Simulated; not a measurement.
# Neighbours in K₃InP₂, shell by shell

K₃InP₂ (space group Ibam, No. 72); a = 7.455 Å, b = 14.172 Å and c = 6.638 Å. The picture shows the structure after relaxing cell and atoms with LDA.

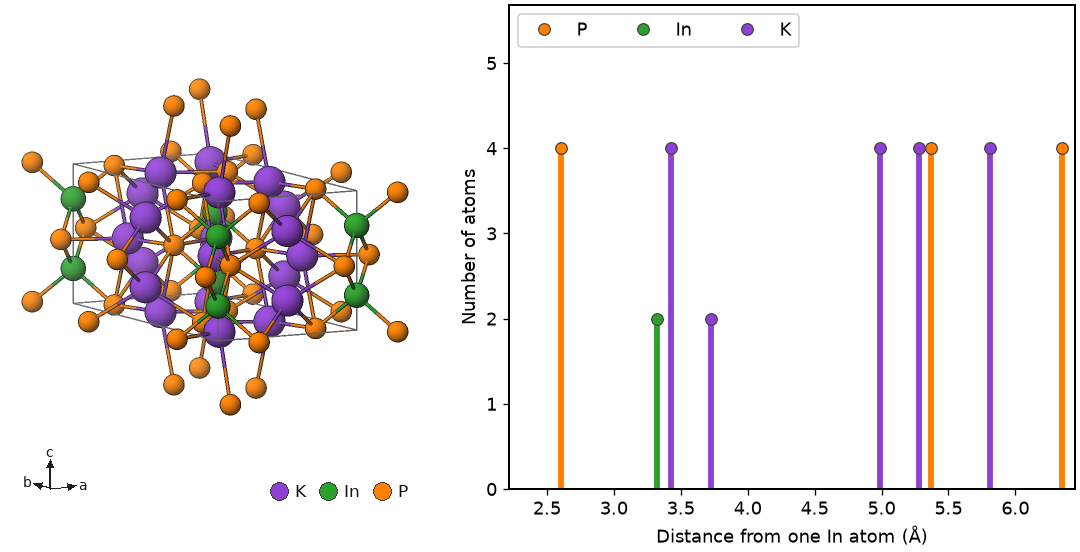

Counting outward from one In, the atoms come in shells: 4 P at 2.60 Å, 2 In at 3.32 Å, 4 K at 3.43 Å and 2 K at 3.73 Å. These are the distances at which a pair distribution function of the crystal peaks. The nearest other In atoms lie 3.32 Å away, 1.27 times as far as the first shell.

| distance (Å) | element | atoms |
| --- | --- | --- |
| 2.605 | P | 4 |
| 3.319 | In | 2 |
| 3.429 | K | 4 |
| 3.727 | K | 2 |
| 4.991 | K | 4 |
| 5.277 | K | 4 |
| 5.368 | P | 4 |
| 5.813 | K | 4 |
| 6.348 | P | 4 |

The run says nothing on whether this crystal structure is the stable one.

Measured cost: 4.2 min on 1 thread of Arm Neoverse V1, shared host (cell relaxation, LDA, K3InP2, 12 atoms, k-mesh 5×5×5, cutoff 420 eV).
